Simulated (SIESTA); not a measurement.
# Energy of Gd along an even scaling of the cell

System: Gd (Im-3m, 1 atom in the cell).
Method: Kohn-Sham DFT of a periodic cell, PBE, PseudoDojo 3+ lanthanides (4f in the core), converted to PSML, spin-polarised (SIESTA 5.4.2).

The 7 runs differ only in the geometry, by an even scaling of the cell at fixed fractional positions. The structure derives from an entry of the Crystallography Open Database.

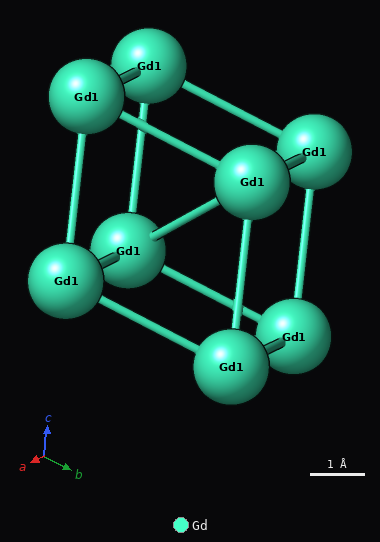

Figure 1. The structure of run 4 (ball-and-stick view of the cell of the calculation, seen slightly off an axis; atoms are numbered from 1 in the order of the input).

## The input of run 4
```
SystemName                      Gd
SystemLabel                     Gd
NumberOfSpecies                 1
NumberOfAtoms                   1
%block ChemicalSpeciesLabel
  1  64 Gd
%endblock ChemicalSpeciesLabel
%include structure.fdf

%block kgrid.MonkhorstPack
    9   0   0  0.0
    0   9   0  0.0
    0   0   9  0.0
%endblock kgrid.MonkhorstPack
XC.Functional                   GGA
XC.Authors                      PBE
PAO.BasisSize                   DZP
PAO.EnergyShift                 0.002 Ry
Mesh.Cutoff                     800 Ry
Spin                            polarized
%block DM.InitSpin
    1   7.000
%endblock DM.InitSpin
OccupationFunction              FD
ElectronicTemperature           0.05 eV
MaxSCFIterations                200
SCF.MustConverge                false
SCF.Mixer.Method                Pulay
SCF.Mixer.Weight                0.1
SCF.Mixer.History               10
SCF.DM.Tolerance                5.0e-05
SCF.H.Tolerance                 1.0e-03 eV
WriteForces                     true
Charge.Mulliken                 end
%block SyntheticAtoms
  1
  6 6 5 5
  2.0 0.0 1.0 0.0
%endblock SyntheticAtoms
%block PAO.Basis
  Gd 5
  n=5 0 1
    3.820
  n=6 0 2
    9.500 0.000
  n=5 1 1
    4.584
  n=6 1 1
    9.500
  n=5 2 2
    8.968 0.000
%endblock PAO.Basis
```

## File structure.fdf of run 4
```
LatticeConstant                 1.0 Ang
%block LatticeVectors
    -2.0250000000     2.0250000000     2.0250000000
     2.0250000000    -2.0250000000     2.0250000000
     2.0250000000     2.0250000000    -2.0250000000
%endblock LatticeVectors
AtomicCoordinatesFormat         Fractional
%block AtomicCoordinatesAndAtomicSpecies
     0.0000000000     0.0000000000     0.0000000000  1  Gd
%endblock AtomicCoordinatesAndAtomicSpecies
```

Command:
```bash
siesta < Gd.fdf > Gd.out 2>&1
```

Run 3 differs from it as follows:
```diff
-    -2.0250000000     2.0250000000     2.0250000000
-     2.0250000000    -2.0250000000     2.0250000000
-     2.0250000000     2.0250000000    -2.0250000000
+    -2.0114089865     2.0114089865     2.0114089865
+     2.0114089865    -2.0114089865     2.0114089865
+     2.0114089865     2.0114089865    -2.0114089865
```

## Results, with one run withheld

```csv
run,volume per atom (Å³),"free energy per atom, from the lowest run given (meV)",pressure (GPa)
1,31.222,16.73,2.68
2,31.886,7.43,1.81
3,32.551,?,?
4,33.215,0.00,0.04
5,33.879,1.54,−0.78
6,34.544,6.46,−1.57
7,35.208,14.41,−2.25
```

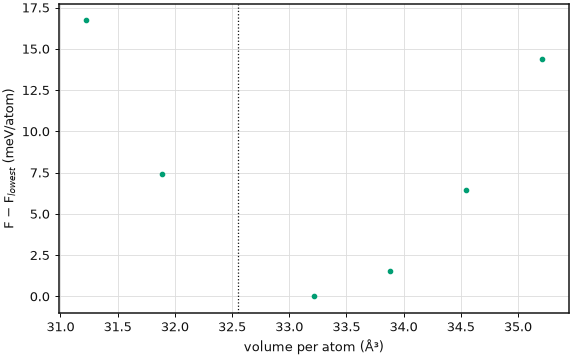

Figure 2. Free energy per atom of the runs given; the dotted line marks run 3.

Estimate the energy of run 3 from the others.

A cubic polynomial in V^(−2/3) (the Birch–Murnaghan form), fitted to the 6 runs given, misses them by at most 0.03 meV per atom. With x = V^(−2/3) − 0.09666 Å⁻², it reads F = 0.0014554 − 139.58 x + 1.0429e+06 x² − 1.3917e+07 x³ (meV per atom). At run 3 it gives 1.89 meV per atom, and the run itself gives 1.87. The slope of the fit gives a pressure −dF/dV of 0.89 GPa there, and the run prints 0.90 GPa. The fit has its minimum at 33.241 Å³ per atom, where V d²F/dV² gives 41.7 GPa: the bulk modulus at this level, since symmetry fixes the shape and the positions.

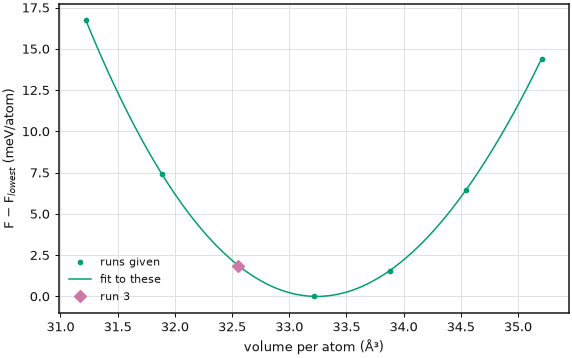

Figure 3. The fit and the withheld run.

## Some lines of the output (run 3)
```
[...]
outcell: Cell volume (Ang**3)        :     32.5508
stepf: Fermi-Dirac step function
siesta: Etot    =     -1131.640173
siesta: FreeEng =     -1131.651738
        iscf     Eharris(eV)        E_KS(eV)     FreeEng(eV)     dDmax    Ef(eV) dHmax(eV)
siesta: E_KS(eV) =            -1131.6911
siesta: E_KS - E_eggbox =     -1131.6911
siesta: Etot    =     -1131.691092
siesta: FreeEng =     -1131.710328
siesta:         Fermi =      -4.824633
siesta: Cell volume =         32.550761 Ang**3
    Orbital volume contribution        =           2.386586 eV
```

Notes: Points of doubt noted for this run: mulliken charges of long orbitals; trivalent lanthanide file without f moment. With a small basis of atomic orbitals these values can differ much from converged plane-wave results.

Cost: 7 timed runs behind this (PBE single point) took 92 s to 2.8 min of wall time each (median 1.8 min), on one thread of Arm Neoverse V1. Launch command of the longest: `siesta Gd.fdf > Gd.out 2>&1`. The hosts were shared with other jobs.
